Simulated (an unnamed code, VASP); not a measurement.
**Cross-check of Fe3PO7 (Grattarolaite) between VASP and the unnamed code**

Wanted: the spread between two codes on one cell, functional and k mesh. The structure shown is the end of the VASP relaxation below.

Calculated with the unnamed code; plane waves, with VASP 6.6.1 beside it; single point at PBEsol, DFT+U, zone-centre phonons at PBEsol, DFT+U and electric field gradients at PBEsol, DFT+U.

In doubt: warnings of the run leave room for a lower electronic state, so energies may not be the lowest and differences between runs may mislead.

### 1. The structure

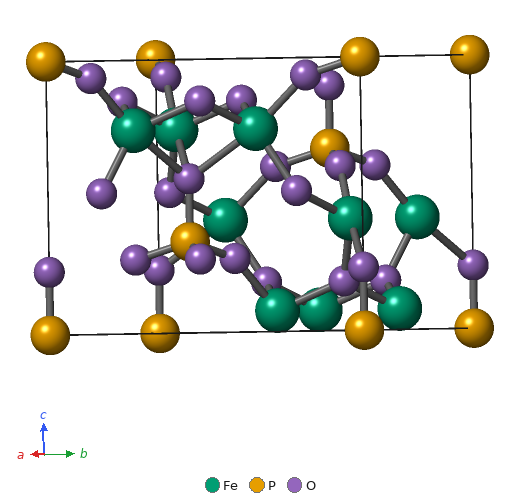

Start, viewed slightly off an axis; iron teal, phosphorus orange, oxygen purple. This picture shows the conventional cell, with its axes. Bonds to atoms that aren't drawn are left out. Some periodic images of atoms are drawn too.

Structure file:

```
Fe P O
1.0
     4.01314    2.31699    2.29501
    -4.01314    2.31699    2.29501
     0.00000   -4.63397    2.29501
Fe P O
3 1 7
Direct
  0.53972 0.15031 0.53972
  0.53972 0.53972 0.15031
  0.15031 0.53972 0.53972
  0.00008 0.00008 0.00008
  0.23055 0.23055 0.23055
  0.38781 0.76735 0.38781
  0.38781 0.38781 0.76735
  0.76735 0.38781 0.38781
  0.83082 0.14720 0.83082
  0.83082 0.83082 0.14720
  0.14720 0.83082 0.83082
```

### 2. VASP: relaxation, PBEsol, DFT+U

This run makes the geometry at which the two programs are then compared.

Lines of VASP's logs that name or quote its potential files are left out.

Contents of INCAR:

```
SYSTEM = Fe3PO7
PREC = Accurate
ENCUT = 520
EDIFF = 1E-06
NELM = 100
ISMEAR = 0
SIGMA = 0.05
LREAL = .FALSE.
ALGO = Normal
GGA = PS
NBANDS = 58
ISPIN = 2
MAGMOM = 3 3 3 0 0 0 0 0 0 0 0
LDAU = .TRUE.
LDAUTYPE = 2
LDAUL = 2 -1 -1
LDAUU = 4 0 0
LDAUJ = 0 0 0
LDAUPRINT = 1
LASPH = .TRUE.
LMAXMIX = 4
LORBIT = 11
LWAVE = .FALSE.
LCHARG = .FALSE.
KPAR = 8
IBRION = 2
NSW = 60
ISIF = 3
EDIFFG = -0.01
```

Contents of POSCAR:

```
Fe3PO7
1.0
    4.0030000000      2.3111331276      2.2876666667
   -4.0030000000      2.3111331276      2.2876666667
    0.0000000000     -4.6222662551      2.2876666667
Fe P O
3 1 7
Direct
    0.5395000000      0.1485000000      0.5395000000
    0.5395000000      0.5395000000      0.1485000000
    0.1485000000      0.5395000000      0.5395000000
    0.0000000000      0.0000000000      0.0000000000
    0.2289000000      0.2289000000      0.2289000000
    0.3895000000      0.7668000000      0.3895000000
    0.3895000000      0.3895000000      0.7668000000
    0.7668000000      0.3895000000      0.3895000000
    0.8330000000      0.1440000000      0.8330000000
    0.8330000000      0.8330000000      0.1440000000
    0.1440000000      0.8330000000      0.8330000000
```

Contents of KPOINTS:

```
Automatic mesh
0
Gamma
5 5 5
0 0 0
```

Potentials, in the order of the species: Fe, P and O (PBE family, release 64).

Command:

```console
mpirun -np 8 vasp_std
```

Numbers of over 12 decimals in the logs are rounded to 6 here.

What it wrote:

```text
[banner, memory and clock lines left out]
running    8 mpi-ranks, on    1 nodes
 distrk:  each k-point on    1 cores,    8 groups
 distr:  one band on    1 cores,    1 groups

 POSCAR found type information on POSCAR FeP O
 POSCAR found :  3 types and      11 ions
|                                                                             |
|           W    W    AA    RRRRR   N    N  II  N    N   GGGG   !!!           |
|           W    W   A  A   R    R  NN   N  II  NN   N  G    G  !!!           |
|           W    W  A    A  R    R  N N  N  II  N N  N  G       !!!           |
|           W WW W  AAAAAA  RRRRR   N  N N  II  N  N N  G  GGG   !            |
|           WW  WW  A    A  R   R   N   NN  II  N   NN  G    G                |
|           W    W  A    A  R    R  N    N  II  N    N   GGGG   !!!           |
|                                                                             |
|     For optimal performance we recommend to set                             |
|       NCORE = 2 up to number-of-cores-per-socket                            |
|     NCORE specifies how many cores store one orbital (NPAR=cpu/NCORE).      |
|     This setting can greatly improve the performance of VASP for DFT.       |
|     The default, NCORE=1 might be grossly inefficient on modern             |
|     multi-core architectures or massively parallel machines. Do your        |
|     Unfortunately you need to use the default for GW and RPA                |
|     calculations (for HF NCORE is supported but not extensively tested      |
|     yet).                                                                   |
|                                                                             |

|                                                                             |
|               ----> ADVICE to this user running VASP <----                  |
|                                                                             |
|     You enforced a specific xc type in the INCAR file but a different       |
|     [... a line on the potential file left out ...]
|     I HOPE YOU KNOW WHAT YOU ARE DOING!                                     |
|                                                                             |

 LDA part: xc-table for (Slater+PW92), standard interpolation
 POSCAR, INCAR and KPOINTS ok, starting setup
 FFT: planning ... GRIDC
 FFT: planning ... GRID_SOFT
 FFT: planning ... GRID
 WAVECAR not read
 entering main loop
       N       E                     dE             d eps       ncg     rms          rms(c)
DAV:   1     0.829309839990E+03    0.82931E+03   -0.31026E+04  4408   0.132E+03
DAV:   2     0.328715760652E+02   -0.79644E+03   -0.70815E+03  4586   0.371E+02
DAV:   3    -0.924740231233E+02   -0.12535E+03   -0.11781E+03  4980   0.167E+02
DAV:   4    -0.977725119877E+02   -0.52985E+01   -0.52423E+01  5496   0.373E+01
DAV:   5    -0.979011664411E+02   -0.12865E+00   -0.12848E+00  5192   0.577E+00    0.535E+01
DAV:   6    -0.791295578883E+02    0.18772E+02   -0.92535E+01  6470   0.101E+02    0.728E+01
DAV:   7    -0.809230735433E+02   -0.17935E+01   -0.14809E+01  5598   0.306E+01    0.349E+01
DAV:   8    -0.806420545095E+02    0.28102E+00   -0.20160E+00  6664   0.125E+01    0.214E+01
DAV:   9    -0.804962900406E+02    0.14576E+00   -0.38918E-01  6590   0.103E+01    0.685E+00
DAV:  10    -0.805333592727E+02   -0.37069E-01   -0.10526E-01  5206   0.500E+00    0.853E-01
DAV:  11    -0.805305847690E+02    0.27745E-02   -0.25390E-02  5960   0.216E+00    0.378E-01
DAV:  12    -0.805312850592E+02   -0.70029E-03   -0.67670E-03  5376   0.411E-01    0.161E-01
DAV:  13    -0.805314311658E+02   -0.14611E-03   -0.60215E-04  5368   0.222E-01    0.111E-01
DAV:  14    -0.805314836058E+02   -0.52440E-04   -0.59443E-05  5270   0.726E-02    0.515E-02
DAV:  15    -0.805315120297E+02   -0.28424E-04   -0.24160E-05  6134   0.513E-02    0.187E-02
DAV:  16    -0.805315139170E+02   -0.18873E-05   -0.12492E-05  5272   0.333E-02    0.150E-02
DAV:  17    -0.805315138071E+02    0.10995E-06   -0.21740E-06  4310   0.148E-02
   1 F= -.80531514E+02 E0= -.80531514E+02  d E =-.805315E+02  mag=    15.0000
[... from here on, the cycles between the ionic steps are left out ...]
   3 F= -.80604762E+02 E0= -.80604762E+02  d E =-.732477E-01  mag=    15.0000
   4 F= -.80604809E+02 E0= -.80604809E+02  d E =-.732957E-01  mag=    15.0000
   5 F= -.80604694E+02 E0= -.80604694E+02  d E =0.115715E-03  mag=    15.0000
   6 F= -.80606903E+02 E0= -.80606903E+02  d E =-.209307E-02  mag=    15.0000
   7 F= -.80608286E+02 E0= -.80608286E+02  d E =-.138300E-02  mag=    15.0000
   8 F= -.80608366E+02 E0= -.80608366E+02  d E =-.146350E-02  mag=    15.0000
   9 F= -.80608818E+02 E0= -.80608818E+02  d E =-.452019E-03  mag=    15.0000
  10 F= -.80608854E+02 E0= -.80608854E+02  d E =-.487856E-03  mag=    15.0000
  11 F= -.80608917E+02 E0= -.80608917E+02  d E =-.627805E-04  mag=    15.0000
  12 F= -.80608937E+02 E0= -.80608937E+02  d E =-.826246E-04  mag=    15.0000
 curvature:  -0.40 expect dE=-0.767E-04 dE for cont linesearch -0.212E-09
 trial: gam= 0.74908 g(F)=  0.180E-03 g(S)=  0.135E-04 ort =-0.455E-06 (trialstep = 0.761E+00)
 search vector abs. value=  0.410E-03
 bond charge predicted
       N       E                     dE             d eps       ncg     rms          rms(c)
DAV:   1    -0.806089436384E+02   -0.62800E-05   -0.48864E-02  4410   0.910E-01    0.659E-02
DAV:   2    -0.806090393194E+02   -0.95681E-04   -0.96616E-04  5392   0.146E-01    0.404E-02
DAV:   3    -0.806090391286E+02    0.19084E-06   -0.14552E-05  5910   0.327E-02    0.237E-02
DAV:   4    -0.806090366767E+02    0.24519E-05   -0.53332E-06  5132   0.116E-02    0.136E-02
DAV:   5    -0.806090361724E+02    0.50424E-06   -0.20314E-06  3962   0.833E-03
  13 F= -.80609036E+02 E0= -.80609036E+02  d E =-.996369E-04  mag=    15.0000
 trial-energy change:   -0.000100  1 .order   -0.000098   -0.000147   -0.000049
 step:   1.1392(harm=  1.1392)  dis= 0.00225  next Energy=   -80.609047 (dE=-0.110E-03)
 reached required accuracy - stopping structural energy minimisation
```

OUTCAR, selected parts (step 2):

```text
ion  position               nearest neighbor table
   1  0.539  0.148  0.539-   6 1.89   9 1.92   7 1.92   8 1.92   5 2.19
   2  0.539  0.539  0.148-   7 1.89  10 1.92   8 1.92   6 1.92   5 2.19
   3  0.148  0.539  0.539-   8 1.89  11 1.92   7 1.92   6 1.92   5 2.19
   4  0.000  0.000  0.000-   9 1.50  11 1.50  10 1.50   5 1.57
   5  0.229  0.229  0.229-   4 1.57   3 2.19   1 2.19   2 2.19
   6  0.389  0.767  0.389-   1 1.89   2 1.92   3 1.92
   7  0.389  0.389  0.767-   2 1.89   1 1.92   3 1.92
   8  0.767  0.389  0.389-   3 1.89   2 1.92   1 1.92
   9  0.833  0.144  0.833-   4 1.50   1 1.92
  10  0.833  0.833  0.144-   4 1.50   2 1.92
  11  0.144  0.833  0.833-   4 1.50   3 1.92

  LATTYP: Found a trigonal (rhomboedric) cell.
 ALAT       =     5.1573989676
 COS(alpha) =    -0.2048686873

 Subroutine GETGRP returns: Found  6 space group operations
 (whereof  6 operations were pure point group operations)

The static configuration has the point symmetry C_3v.

 Found     19 irreducible k-points:

   k-points           NKPTS =     19   k-points in BZ     NKDIM =     19   number of bands    NBANDS=     58

   dimension x,y,z NGX =    40 NGY =   40 NGZ =   40
   dimension x,y,z NGXF=    80 NGYF=   80 NGZF=   80

   ENCUT  =  520.0 eV  38.22 Ry    6.18 a.u.   9.59  9.59  9.59*2*pi/ulx,y,z

   NELECT =      71.0000    total number of electrons

 k-points in reciprocal lattice and weights: Automatic mesh
   0.00000000  0.00000000  0.00000000       0.008
   0.20000000 -0.00000000 -0.00000000       0.048
   0.40000000 -0.00000000 -0.00000000       0.048
   0.20000000  0.20000000 -0.00000000       0.048
   0.40000000  0.20000000 -0.00000000       0.096
  -0.40000000  0.20000000  0.00000000       0.096
  -0.20000000  0.20000000  0.00000000       0.048
   0.40000000  0.40000000 -0.00000000       0.048
  -0.40000000  0.40000000  0.00000000       0.048
[...]
0.40000000  0.40000000  0.40000000       0.016
  -0.40000000  0.40000000  0.40000000       0.048

atom =   1  type =  1  l = 2

 onsite density matrix

spin component  1

  1.0028 -0.0002 -0.0105 -0.0200  0.0013
 -0.0002  1.0086  0.0012 -0.0225 -0.0202
 -0.0105  0.0012  0.9963 -0.0021  0.0060
 -0.0200 -0.0225 -0.0021  1.0345 -0.0002
  0.0013 -0.0202  0.0060 -0.0002  1.0043

spin component  2

  0.1520 -0.0183 -0.0359 -0.0382  0.0049
 -0.0183  0.1545  0.0087 -0.0497 -0.0593
 -0.0359  0.0087  0.1323 -0.0151  0.0207
 -0.0382 -0.0497 -0.0151  0.2118 -0.0183
  0.0049 -0.0593  0.0207 -0.0183  0.1576

 occupancies and eigenvectors

  o =  0.0711  v =  0.0000  0.0000  0.0000  0.0000  0.0000  0.3081  0.6821 -0.0000  0.3938  0.5336      0.0000  0.0000  0.0000  0.0000  0.0000  0.0000  0.0000  0.0000  0.0000  0.0000
  o =  0.0920  v =  0.0000  0.0000  0.0000  0.0000  0.0000 -0.5520  0.1029 -0.7426 -0.1782  0.3187      0.0000  0.0000  0.0000  0.0000  0.0000  0.0000  0.0000  0.0000  0.0000  0.0000
  o =  0.1814  v =  0.0000  0.0000  0.0000  0.0000  0.0000 -0.6328  0.0724  0.6672 -0.1254  0.3653      0.0000  0.0000  0.0000  0.0000  0.0000  0.0000  0.0000  0.0000  0.0000  0.0000
  o =  0.2152  v =  0.0000  0.0000  0.0000  0.0000  0.0000 -0.3938  0.5336 -0.0000  0.3081 -0.6821      0.0000  0.0000  0.0000  0.0000  0.0000  0.0000  0.0000  0.0000  0.0000  0.0000
  o =  0.2485  v =  0.0000  0.0000  0.0000  0.0000  0.0000  0.2120  0.4839  0.0580 -0.8382 -0.1224      0.0000  0.0000  0.0000  0.0000  0.0000  0.0000  0.0000  0.0000  0.0000  0.0000
  o =  0.9795  v = -0.3110 -0.6781  0.0000 -0.3915 -0.5386  0.0000  0.0000  0.0000  0.0000  0.0000      0.0000  0.0000  0.0000  0.0000  0.0000  0.0000  0.0000  0.0000  0.0000  0.0000
  o =  0.9833  v = -0.5981  0.1193 -0.6827 -0.2067  0.3453  0.0000  0.0000  0.0000  0.0000  0.0000      0.0000  0.0000  0.0000  0.0000  0.0000  0.0000  0.0000  0.0000  0.0000  0.0000
  o =  1.0076  v =  0.5442 -0.1345 -0.7299  0.2330 -0.3142  0.0000  0.0000  0.0000  0.0000  0.0000      0.0000  0.0000  0.0000  0.0000  0.0000  0.0000  0.0000  0.0000  0.0000  0.0000
  o =  1.0212  v =  0.3915 -0.5386 -0.0000 -0.3110  0.6781  0.0000  0.0000  0.0000  0.0000  0.0000      0.0000  0.0000  0.0000  0.0000  0.0000  0.0000  0.0000  0.0000  0.0000  0.0000
  o =  1.0550  v = -0.3100 -0.4665  0.0358  0.8081  0.1790  0.0000  0.0000  0.0000  0.0000  0.0000      0.0000  0.0000  0.0000  0.0000  0.0000  0.0000  0.0000  0.0000  0.0000  0.0000

atom =   2  type =  1  l = 2

 onsite density matrix

spin component  1

  1.0050  0.0000  0.0000 -0.0203 -0.0000
  0.0000  1.0475 -0.0024 -0.0000 -0.0198
  0.0000 -0.0024  0.9963 -0.0000 -0.0121
 -0.0203 -0.0000 -0.0000  0.9956  0.0000
[...]
o =  0.9833  v = -0.5981 -0.1193  0.6827 -0.2067 -0.3453  0.0000  0.0000  0.0000  0.0000  0.0000      0.0000  0.0000  0.0000  0.0000  0.0000  0.0000  0.0000  0.0000  0.0000  0.0000
  o =  1.0076  v =  0.5442  0.1345  0.7299  0.2330  0.3142  0.0000  0.0000  0.0000  0.0000  0.0000      0.0000  0.0000  0.0000  0.0000  0.0000  0.0000  0.0000  0.0000  0.0000  0.0000
  o =  1.0212  v =  0.3915  0.5386  0.0000 -0.3110 -0.6781  0.0000  0.0000  0.0000  0.0000  0.0000      0.0000  0.0000  0.0000  0.0000  0.0000  0.0000  0.0000  0.0000  0.0000  0.0000
  o =  1.0550  v = -0.3100  0.4665 -0.0358  0.8081 -0.1790  0.0000  0.0000  0.0000  0.0000  0.0000      0.0000  0.0000  0.0000  0.0000  0.0000  0.0000  0.0000  0.0000  0.0000  0.0000

 average (electrostatic) potential at core
       1 -48.5388       2 -48.5388       3 -48.5388       4 -87.1275       5 -72.7003
       6 -71.6316       7 -71.6316       8 -71.6316       9 -72.1354      10 -72.1354
      11 -72.1354

 E-fermi :   2.2756

 spin component 1
 k-point     1 :       0.0000    0.0000    0.0000
  band No.  band energies     occupation
    ...
     39       1.1421      1.00000
     40       1.5720      1.00000
     41       1.6588      1.00000
     42       1.9200      1.00000
     43       1.9200      1.00000
     44       6.5046      0.00000
     45      10.6093      0.00000
     46      10.8181      0.00000
     47      10.8181      0.00000
     48      12.1520      0.00000
    ...

 k-point     2 :       0.2000   -0.0000   -0.0000
  band No.  band energies     occupation
    ...
     39       1.4270      1.00000
     40       1.4875      1.00000
     41       1.5120      1.00000
     42       1.8524      1.00000
     43       1.8674      1.00000
     44       7.0378      0.00000
     45      10.3771      0.00000
     46      10.8578      0.00000
     47      10.9609      0.00000
     48      11.9558      0.00000
    ...

 k-point     3 :       0.4000   -0.0000   -0.0000
  band No.  band energies     occupation
    ...
     39       1.2867      1.00000
     40       1.5159      1.00000
     41       1.5575      1.00000
     42       1.8880      1.00000
     43       1.9590      1.00000
     44       8.2328      0.00000
     45       9.5222      0.00000
     46      10.9129      0.00000
     47      11.2753      0.00000
     48      11.6922      0.00000
    ...

 k-point     4 :       0.2000    0.2000   -0.0000
  band No.  band energies     occupation
    ...
     39       1.4963      1.00000
     40       1.5793      1.00000
     41       1.6300      1.00000
     42       1.8609      1.00000
     43       1.8887      1.00000
     44       7.6990      0.00000
     45      10.3153      0.00000
     46      10.5647      0.00000
     47      10.9161      0.00000
     48      11.6711      0.00000
    ...

 k-point     5 :       0.4000    0.2000   -0.0000
  band No.  band energies     occupation
    ...
     39       1.3623      1.00000
     40       1.5260      1.00000
     41       1.6399      1.00000
     42       1.8469      1.00000
     43       1.9178      1.00000
     44       8.8293      0.00000
     45       9.4349      0.00000
     46      10.6975      0.00000
     47      10.9795      0.00000
     48      11.3796      0.00000
    ...

 k-point     6 :      -0.4000    0.2000    0.0000
  band No.  band energies     occupation
    ...
     39       1.1559      1.00000
     40       1.4273      1.00000
     41       1.5635      1.00000
     42       1.7082      1.00000
     43       1.8242      1.00000
     44       8.2112      0.00000
     45       9.9163      0.00000
     46      10.9604      0.00000
     47      11.3038      0.00000
     48      11.4296      0.00000
    ...

  Total        0.0354989      0.0354989      0.0088955      0.0000000      0.0000000      0.0000000
  in kB        0.4442051      0.4442051      0.1113111      0.0000000      0.0000000      0.0000000
  external PRESSURE =       0.3332404 kB  Pullay stress =       0.0000000 kB

  energy-cutoff  :      520.00
  volume of cell :      128.04
      direct lattice vectors                 reciprocal lattice vectors
     4.013135878  2.316985079  2.295005348     0.124590847  0.071932559  0.145242944
    -4.013135878  2.316985079  2.295005348    -0.124590847  0.071932559  0.145242944
     0.000000000 -4.633970159  2.295005348     0.000000000 -0.143865119  0.145242944

 POSITION                                       TOTAL-FORCE (eV/Angst)
 -----------------------------------------------------------------------------------
      1.56276     -0.90226      2.82228         0.005381     -0.003107      0.007676
      0.00000      1.80452      2.82228         0.000000      0.006213      0.007676
     -1.56276     -0.90226      2.82228        -0.005381     -0.003107      0.007676
      0.00000      0.00000      0.00057         0.000000      0.000000      0.003612
      0.00000      0.00000      1.58737         0.000000      0.000000      0.008402
     -1.52312      0.87937      3.54114        -0.002526      0.001458     -0.009189
      0.00000     -1.75874      3.54114         0.000000     -0.002916     -0.009189
      1.52312      0.87937      3.54114         0.002526      0.001458     -0.009189
      2.74343     -1.58392      4.15129        -0.006315      0.003646     -0.002492
      0.00000      3.16784      4.15129         0.000000     -0.007292     -0.002492
     -2.74343     -1.58392      4.15129         0.006315      0.003646     -0.002492
 -----------------------------------------------------------------------------------
    total drift:                               -0.000000      0.000000      0.004299

  FREE ENERGIE OF THE ION-ELECTRON SYSTEM (eV)
  ---------------------------------------------------
  free  energy   TOTEN  =       -80.6090361724 eV

  energy  without entropy=      -80.6090361724  energy(sigma->0) =      -80.60903617

 reached required accuracy - stopping structural energy minimisation

 total charge
# of ion       s       p       d       tot
------------------------------------------
    1        0.399   0.573   5.827   6.799
    2        0.399   0.573   5.827   6.799
    3        0.399   0.573   5.827   6.799
    4        0.906   1.505   0.000   2.411
    5        1.558   3.571   0.000   5.128
    6        1.552   3.482   0.000   5.034
    7        1.552   3.482   0.000   5.034
    8        1.552   3.482   0.000   5.034
    9        1.558   3.597   0.000   5.155
   10        1.558   3.597   0.000   5.155
   11        1.558   3.597   0.000   5.155
--------------------------------------------------
tot         12.992  28.032  17.480  58.504

 magnetization (x)
# of ion       s       p       d       tot
------------------------------------------
    1        0.027   0.065   4.232   4.325
    2        0.027   0.065   4.232   4.325
    3        0.027   0.065   4.232   4.325
    4        0.009   0.022   0.000   0.031
    5        0.016   0.142   0.000   0.158
    6        0.017   0.342   0.000   0.359
    7        0.017   0.342   0.000   0.359
    8        0.017   0.342   0.000   0.359
    9        0.011   0.111   0.000   0.122
   10        0.011   0.111   0.000   0.122
   11        0.011   0.111   0.000   0.122
--------------------------------------------------
tot          0.189   1.719  12.697  14.605

[... 6 further parts left out ...]
```

CONTCAR:

```
Fe3PO7
   1.00000000000000
     4.0131358779111812    2.3169850794406903    2.2950053483893535
    -4.0131358779111812    2.3169850794406903    2.2950053483893535
     0.0000000000000000   -4.6339701587808078    2.2950053483890285
  Fe              P               O
     3     1     7
Direct
     0.5397198143476107    0.1503095739008198    0.5397198143476105
     0.5397198143476107    0.5397198143476107    0.1503095739008195
     0.1503095739008198    0.5397198143476107    0.5397198143476105
     0.0000821784688787    0.0000821784688787    0.0000821784688778
     0.2305545627451006    0.2305545627451006    0.2305545627450995
     0.3878148671658953    0.7673479302982539    0.3878148671658955
     0.3878148671658953    0.3878148671658953    0.7673479302982541
     0.7673479302982539    0.3878148671658953    0.3878148671658955
     0.8308162104873040    0.1472039705853188    0.8308162104873047
     0.8308162104873025    0.8308162104873025    0.1472039705853181
     0.1472039705853188    0.8308162104873040    0.8308162104873047
```

(Continued in part 2 of 3.)

[Lines on the potential files, build, host, timing and source positions are cut from VASP's logs without a mark.]

[Logs are printed without paths, hosts, clocks, repeated set-up lines and the standing remarks that a program may print on its own settings, such as how far it seeks lower states.]

[Hosts, paths, dates, database ids (printed as entryN), source tags and the programs' standing remarks are cut or masked in the printed files.]
